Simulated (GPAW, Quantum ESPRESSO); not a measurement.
# P (Cmce): the P K absorption edge

Do two independent programs agree on the P K edge of P (Cmce)? The same cell and functional are run with XSpectra and with GPAW.

Main program and level: Quantum ESPRESSO 7.5; core-hole supercells, plane-wave PAW LDA (first program; GPAW 26.7.0 follows as the second).

**1. The starting structure**

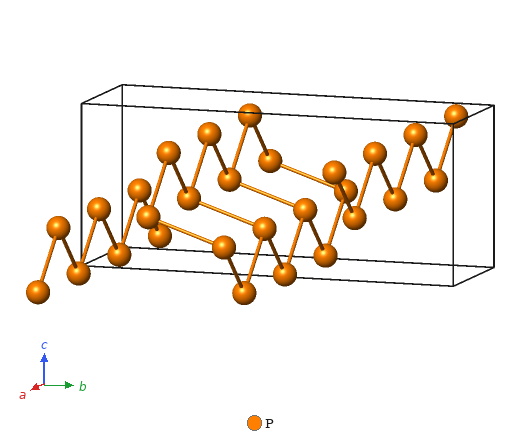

Start, viewed slightly off an axis; phosphorus orange. 3×1×1 cells are drawn. This picture shows the conventional cell, with its axes. Some periodic images of atoms are drawn too.

**2. Ground state of the crystal (Quantum ESPRESSO)**

The ground state comes first: it tells whether the system has a gap, which decides how the excited electron is treated.

The PAW data sets are made with ld1.x, with reconstruction data.

scf.in reads:

```
&control
   calculation='scf', prefix='x', pseudo_dir='../pp', outdir='tmp', tprnfor=.true.
/
&system
   ibrav=0, nat=4, ntyp=2, nbnd=14
   ecutwfc=40, ecutrho=220
   occupations='smearing', smearing='mv', degauss=0.015
/
&electrons
   conv_thr=4.0e-08, electron_maxstep=120
   mixing_beta=0.5
/
ATOMIC_SPECIES
P3 1.0 P.lda-nl-kjpaw.UPF
P 1.0 P.lda-nl-kjpaw.UPF
CELL_PARAMETERS angstrom
  1.65820000 -5.24200000 0.00000000
  1.65820000 5.24200000 0.00000000
  0.00000000 0.00000000 4.37930000
ATOMIC_POSITIONS crystal
P3   0.39838000 0.60162000 0.41932000
P    0.10162000 0.89838000 0.91932000
P    0.60162000 0.39838000 0.58068000
P    0.89838000 0.10162000 0.08068000
K_POINTS automatic
8 8 6 0 0 0
```

Started as:

```console
$ OMP_NUM_THREADS=1 mpirun --oversubscribe --bind-to none -np 4 pw.x -nk 4 -in scf.in > scf.out
```

The program printed:

```text
     [... banner and references ...]
using ibrav=0 with symmetry is DISCOURAGED, use correct ibrav instead

     G-vector sticks info
     --------------------

     Using Slab Decomposition

     bravais-lattice index     =            0
     lattice parameter (alat)  =      10.3897  a.u.
     unit-cell volume          =     513.7658 (a.u.)^3
     number of atoms/cell      =            4
     number of atomic types    =            2
     number of electrons       =        20.00
     number of Kohn-Sham states=           14
     kinetic-energy cutoff     =      40.0000  Ry
     charge density cutoff     =     220.0000  Ry
     scf convergence threshold =      4.0E-08
     mixing beta               =       0.5000
     number of iterations used =            8  plain     mixing
     Exchange-correlation= SLA  PZ   NOGX NOGC
                           (   1   1   0   0   0   0   0)

     celldm(1)=  10.389746  celldm(2)=   0.000000  celldm(3)=   0.000000
     celldm(4)=   0.000000  celldm(5)=   0.000000  celldm(6)=   0.000000

     crystal axes: (cart. coord. in units of alat)
               a(1) = (   0.301600  -0.953435   0.000000 )
               a(2) = (   0.301600   0.953435   0.000000 )
               a(3) = (   0.000000   0.000000   0.796524 )

     reciprocal axes: (cart. coord. in units 2 pi/alat)
               b(1) = (  1.657827 -0.524420  0.000000 )
               b(2) = (  1.657827  0.524420 -0.000000 )
               b(3) = ( -0.000000  0.000000  1.255456 )

     ../pp/P.lda-nl-kjpaw.UPF
     Pseudo is Projector augmented-wave + core cor, Zval =  5.0
     Shape of augmentation charge: PSQ
     Using radial grid of 1147 points,  4 beta functions with:
                l(1) =   0
                l(2) =   0
                l(3) =   1
                l(4) =   1
     Q(r) pseudized with 0 coefficients

     ../pp/P.lda-nl-kjpaw.UPF
     Pseudo is Projector augmented-wave + core cor, Zval =  5.0
     Shape of augmentation charge: PSQ
     Using radial grid of 1147 points,  4 beta functions with:
                l(1) =   0
                l(2) =   0
                l(3) =   1
                l(4) =   1
     Q(r) pseudized with 0 coefficients

     atomic species   valence    mass     pseudopotential
     P3                5.00     1.00000     P ( 1.00)
     P                 5.00     1.00000     P ( 1.00)

      2 Sym. Ops. (no inversion) found

   Cartesian axes

     site n.     atom                  positions (alat units)
         1        P3     tau(   1) = (   0.3015996   0.1937761   0.3339983  )
         2        P      tau(   2) = (   0.3015996   0.7596586   0.7322600  )
         3        P      tau(   3) = (   0.3015996  -0.1937761   0.4625253  )
         4        P      tau(   4) = (   0.3015996  -0.7596586   0.0642635  )

     number of k points=   114  Marzari-Vanderbilt smearing, width (Ry)=  0.0150

     Number of k-points >= 100: set verbosity='high' to print them.

     Dense  grid:    28415 G-vectors     FFT dimensions: (  50,  50,  40)

     Smooth grid:    17587 G-vectors     FFT dimensions: (  45,  45,  36)

     Initial potential from superposition of free atoms

     starting charge      19.9994, renormalised to      20.0000
     Starting wfcs are   16 randomized atomic wfcs
     Checking if some PAW data can be deallocated...

     per-process dynamical memory:    37.4 Mb

     Self-consistent Calculation

     iteration #  1     ecut=    40.00 Ry     beta= 0.50
     Davidson diagonalization with overlap
     ethr =  1.00E-02,  avg # of iterations =  3.6

     Threshold (ethr) on eigenvalues was too large:
     Diagonalizing with lowered threshold

     Davidson diagonalization with overlap
     ethr =  2.50E-04,  avg # of iterations =  4.6

     total energy              =    -213.04741100 Ry
     estimated scf accuracy    <       0.05578200 Ry

     iteration #  2     ecut=    40.00 Ry     beta= 0.50
     Davidson diagonalization with overlap
     ethr =  2.79E-04,  avg # of iterations =  1.0

     total energy              =    -213.04643503 Ry
     estimated scf accuracy    <       0.00988203 Ry

     iteration #  3     ecut=    40.00 Ry     beta= 0.50
     Davidson diagonalization with overlap
     ethr =  4.94E-05,  avg # of iterations =  3.3

     total energy              =    -213.04711899 Ry
     estimated scf accuracy    <       0.00020862 Ry

     iteration #  4     ecut=    40.00 Ry     beta= 0.50
     Davidson diagonalization with overlap
     ethr =  1.04E-06,  avg # of iterations =  7.2

     total energy              =    -213.04724684 Ry
     estimated scf accuracy    <       0.00001760 Ry

     iteration #  5     ecut=    40.00 Ry     beta= 0.50
     Davidson diagonalization with overlap
     ethr =  8.80E-08,  avg # of iterations =  2.6

     total energy              =    -213.04725124 Ry
     estimated scf accuracy    <       0.00000202 Ry

     iteration #  6     ecut=    40.00 Ry     beta= 0.50
     Davidson diagonalization with overlap
     ethr =  1.01E-08,  avg # of iterations =  2.5

     total energy              =    -213.04725172 Ry
     estimated scf accuracy    <       0.00000016 Ry

     iteration #  7     ecut=    40.00 Ry     beta= 0.50
     Davidson diagonalization with overlap
     ethr =  8.14E-10,  avg # of iterations =  3.7

     End of self-consistent calculation

     Number of k-points >= 100: set verbosity='high' to print the bands.

     the Fermi energy is     7.4645 ev

!    total energy              =    -213.04725176 Ry
     total all-electron energy =     -2728.057369 Ry
     estimated scf accuracy    <       0.00000003 Ry
     smearing contrib. (-TS)   =      -0.00012318 Ry
     internal energy E=F+TS    =    -213.04712858 Ry

     The total energy is F=E-TS. E is the sum of the following terms:
     one-electron contribution =      10.31993920 Ry
     hartree contribution      =       5.54256670 Ry
     xc contribution           =     -17.45587467 Ry
     ewald contribution        =     -52.51499194 Ry
     one-center paw contrib.   =    -158.93876787 Ry

     convergence has been achieved in   7 iterations

     Forces acting on atoms (cartesian axes, Ry/au):

     atom    1 type  1   force =     0.00000000    0.00142634   -0.00016496
     atom    2 type  2   force =    -0.00000000   -0.00142486   -0.00016622
     atom    3 type  2   force =    -0.00000000   -0.00142605    0.00016695
     atom    4 type  2   force =     0.00000000    0.00142458    0.00016423

     Total force =     0.002870     Total SCF correction =     0.000166

     XML data file, charge density, pseudopotentials, collected wavefunctions

=------------------------------------------------------------------------------=
   JOB DONE.
=------------------------------------------------------------------------------=
```

The job ended after 21 s (4 MPI ranks of Arm Neoverse V1, shared host; peak memory 0.07 GiB; 83 s of CPU time).

Absorbing atoms carry a label of their own (element plus a letter or digit), as the spectrum program needs them as separate species.

The mesh shows no gap, so the system is treated as a metal and the core electron is put at the Fermi level (neutral cell).

**3. Spectrum without a core hole, P atom 1 (Quantum ESPRESSO)**

Without a hole the spectrum is the empty density of states of the right symmetry on the absorber, weighted by matrix elements. It needs only the small cell and serves as the baseline.

The absorber has 2 P at 2.22 Å and 1 P at 2.24 Å (distorted pyramidal, site symmetry m).

xspectra.in reads:

```
&input_xspectra
   calculation='xanes_dipole', edge='K'
   prefix='x', outdir='tmp', xiabs=1, xe0=7.4645
   xonly_plot=.false., x_save_file='xanes.sav'
   xniter=3000, xcheck_conv=20, xerror=0.005
   xcoordcrys=.false., xepsilon(1)=1, xepsilon(2)=0, xepsilon(3)=0
/
&plot
   xnepoint=413, xemin=-10, xemax=45, terminator=.true., cut_occ_states=.true.
   xgamma=0.4
/
&pseudos
   filecore='../P.wfc'
/
&cut_occ
   cut_desmooth=0.1, cut_stepl=0.05, cut_stepu=0.05, cut_ierror=1e-5
/
9 9 7 0 0 0
```

Started as:

```console
$ OMP_NUM_THREADS=1 mpirun --oversubscribe --bind-to none -np 4 xspectra.x -nk 4 -in xspectra.in > xspectra.out
```

The program printed:

```text
     [... banner and references ...]
Reading input_file

     calculation: xanes_dipole

     xepsilon  [cartesian coordinates]:   1.000000   0.000000   0.000000

     xonly_plot: FALSE
        => complete calculation: Lanczos + spectrum plot

     filecore (core-wavefunction file): ../P.wfc

     main plot parameters:
        cut_occ_states: TRUE
        gamma_mode:  constant
        -> using xgamma [eV]:  0.40
        xemin [eV]: -10.00
        xemax [eV]:  45.00
        xnepoint:  413
        xe0 [eV]:   7.464500 (energy zero read in input file)

[...]
Results of STEP 1 successfully written in x_save_file
     x_save_file name:
     ->  xanes.sav
     x_save_file version:  2

     ... End STEP 1 ...

     ... Begin STEP 2 ...

     The spectrum is calculated using the following parameters:
        xe0 [eV]:    7.4645
        the occupied states are elimintate from the spectrum
        xemin [eV]: -10.00
        xemax [eV]:  45.00
        xnepoint:  413
        constant broadening parameter [eV]:    0.400
        Core level energy [eV]:  -2146.
         (from electron binding energy of neutral atoms in X-ray data booklet)

     Cross-section successfully written in xanes.dat

     ... End STEP 2 ...

                                END JOB XSpectra
```

Run time: 4.9 min. Hardware: 4 MPI ranks; peak memory 0.09 GiB.

The P K spectrum, P atom 1, no core hole (energy from the energy zero of the input (xe0, at the border of filled and empty states); intensity scaled to a mean of 1 over the first 20 eV; the points at xe0, where the cut of filled states can leave a spike, are interpolated; polarised curves are means over the symmetry-equivalent atoms):

```
E (eV)  isotropic  ε ∥ x  ε ∥ y  ε ∥ z
  -2.0       0.06   0.07   0.06   0.06
  -0.5       0.16   0.17   0.16   0.15
   1.0       0.93   0.97   0.90   0.92
   2.5       1.76   2.12   1.44   1.73
   4.0       1.35   1.44   1.27   1.34
   5.5       0.89   0.89   0.91   0.86
   7.0       0.94   0.91   0.95   0.97
   8.5       0.74   0.68   0.81   0.73
  10.0       0.77   0.80   0.76   0.74
  11.5       0.92   0.79   1.08   0.91
  13.0       0.95   0.97   0.98   0.89
  14.5       0.91   0.91   0.91   0.90
  16.0       0.93   1.01   0.75   1.04
  17.5       0.97   0.91   0.92   1.08
  19.0       1.00   1.01   1.02   0.97
  20.5       0.85   0.90   0.91   0.74
  22.0       0.85   0.84   0.84   0.89
  23.5       0.83   0.88   0.79   0.84
  25.0       0.74   0.69   0.70   0.84
  26.5       0.75   0.78   0.66   0.82
  28.0       0.64   0.63   0.54   0.76
  29.5       0.59   0.63   0.58   0.55
  31.0       0.58   0.60   0.59   0.54
```

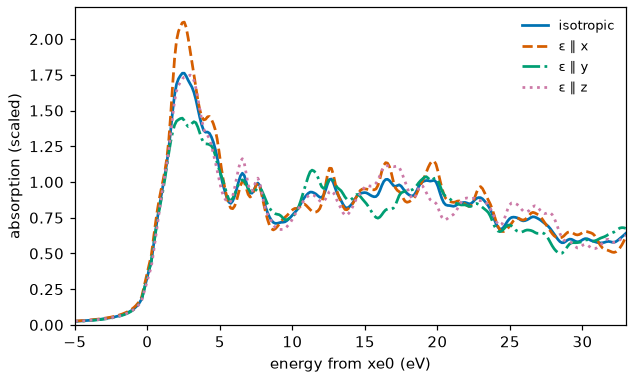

The P K edge, P atom 1, no core hole: main maxima at 2.5, 6.6 and 12.7 eV.

Main maxima below 24 eV (height): 2.5 eV (1.76), 6.6 eV (1.06), 7.6 eV (0.99), 12.7 eV (1.02), 16.6 eV (1.02) and 19.8 eV (1.01). A K edge sees empty p states on the absorber.

**4. Another broadening**

The final state's lifetime shortens with energy, so measured features broaden above the edge; the saved Lanczos coefficients are redrawn with a width that grows.

xspectra_plot.in reads:

```
&input_xspectra
   calculation='xanes_dipole', edge='K'
   prefix='x', outdir='tmp', xiabs=1, xe0=7.4645
   xonly_plot=.true., x_save_file='xanes.sav'
   xniter=3000, xcheck_conv=20, xerror=0.005
   xcoordcrys=.false., xepsilon(1)=1, xepsilon(2)=0, xepsilon(3)=0
/
&plot
   xnepoint=413, xemin=-10, xemax=45, terminator=.true., cut_occ_states=.true.
   gamma_mode='variable', gamma_energy(1)=4, gamma_energy(2)=25, gamma_value(1)=0.3, gamma_value(2)=2.5
/
&pseudos
   filecore='../P.wfc'
/
&cut_occ
   cut_desmooth=0.1, cut_stepl=0.05, cut_stepu=0.05, cut_ierror=1e-5
/
9 9 7 0 0 0
```

Started as:

```console
$ OMP_NUM_THREADS=1 xspectra.x -in xspectra_plot.in > xspectra_plot.out
```

The program printed:

```text
     [... banner and references ...]
Reading input_file
     -------------------------------------------------------------------------

     calculation: xanes_dipole

     xonly_plot: TRUE
        => only the spectrum plot

     main plot parameters:
        cut_occ_states: TRUE
        gamma_mode:  variable
        -> first, constant up to point ( 4.00, 0.30) [eV]
        -> then, linear up to point (25.00, 2.50) [eV]
        -> finally, constant up to xemax
        xemin [eV]: -10.00
        xemax [eV]:  45.00
        xnepoint:  413
[...]
xemin [eV]: -10.00
        xemax [eV]:  45.00
        xnepoint:  413
        energy-dependent broadening parameter:
         -> first, constant up to point ( 4.00, 0.30) [eV]
         -> then, linear up to point (25.00, 2.50) [eV]
         -> finally, constant up to xemax
        Core level energy [eV]:  -2146.
         (from electron binding energy of neutral atoms in X-ray data booklet)

     Cross-section successfully written in xanes.dat

     -------------------------------------------------------------------------
                                END JOB XSpectra
     -------------------------------------------------------------------------
[key lines of the parts left out:]
Fermi level [eV]:   7.8085
```

Elapsed: 20 s, on 1 MPI rank; peak memory 0.07 GiB.

With a Lorentzian half width 0.3 eV up to 4 eV, rising linearly to 2.5 eV at 25 eV, the maxima are 2.5 eV (1.87), 6.6 eV (1.02) and 16.7 eV (0.92).

**5. Supercell without a hole, the energy reference (Quantum ESPRESSO)**

The photon energy needs a difference of total energies, so the cell and mesh of the coming hole run are first run without a hole.

scf.in reads:

```
&control
   calculation='scf', prefix='x', pseudo_dir='../pp', outdir='tmp', tprnfor=.true.
/
&system
   ibrav=0, nat=8, ntyp=1, nbnd=24
   ecutwfc=40, ecutrho=220
   occupations='smearing', smearing='mv', degauss=0.015
/
&electrons
   conv_thr=8.0e-08, electron_maxstep=120
   mixing_beta=0.5
/
ATOMIC_SPECIES
P 1.0 P.lda-nl-kjpaw.UPF
CELL_PARAMETERS angstrom
  3.31640000 0.00000000 4.37930000
  -3.31640000 0.00000000 4.37930000
  1.65820000 -5.24200000 0.00000000
ATOMIC_POSITIONS crystal
P    0.51047000 0.90885000 0.79676000
P    0.01047000 0.40885000 0.79676000
P    0.90885000 0.01047000 0.20324000
P    0.40885000 0.51047000 0.20324000
P    0.48953000 0.09115000 0.20324000
P    0.98953000 0.59115000 0.20324000
P    0.09115000 0.98953000 0.79676000
P    0.59115000 0.48953000 0.79676000
K_POINTS automatic
5 5 5 0 0 0
```

Started as:

```console
$ OMP_NUM_THREADS=1 mpirun --oversubscribe --bind-to none -np 4 pw.x -nk 4 -in scf.in > scf.out
```

The program printed:

```text
     [... banner and references ...]
[banner, memory and clock lines left out]
Found identity + (  0.5000  0.5000  0.0000) symmetry
     This is a supercell, fractional translations are disabled
     using ibrav=0 with symmetry is DISCOURAGED, use correct ibrav instead

     G-vector sticks info

     bravais-lattice index     =            0
     lattice parameter (alat)  =      10.3809  a.u.
     unit-cell volume          =    1027.5317 (a.u.)^3
[...]
atom    1 type  1   force =    -0.00001603    0.00109378   -0.00074949
     atom    2 type  1   force =    -0.00001490    0.00109490   -0.00074703
     atom    3 type  1   force =     0.00001621   -0.00109482   -0.00074530
[...]
atom    7 type  1   force =    -0.00001621    0.00109482    0.00074530
     atom    8 type  1   force =    -0.00001503    0.00109400    0.00074812

     Total force =     0.003749     Total SCF correction =     0.000154

     XML data file, charge density, pseudopotentials, collected wavefunctions
[key lines of the parts left out:]
!    total energy              =    -426.09454756 Ry
the Fermi energy is     7.5460 ev
convergence has been achieved in   7 iterations
```

Elapsed: 34 s, on 4 MPI ranks; peak memory 0.11 GiB; 2.3 min of CPU time.

Reference energy: -74234.223 eV with the cores included.

(Part 1 of 4 ends here.)

[Banner, clock and machine lines of the logs are left out without a mark of their own.]

[Logs are printed without paths, hosts, clocks, repeated set-up lines and the standing remarks that a program may print on its own settings, such as how far it seeks lower states.]

[Hosts, paths, dates, database ids (printed as entryN), source tags and the programs' standing remarks are cut or masked in the printed files.]

[Lists of maxima count a maximum above −3 eV only where it reaches 4 % of the highest in the window and stands out from its surroundings by 2 % of it (1.5 % where it reaches 55 %); shoulders and weaker maxima are passed over, and of the rest the first, up to two pre-edge ones and the few strongest are named.]
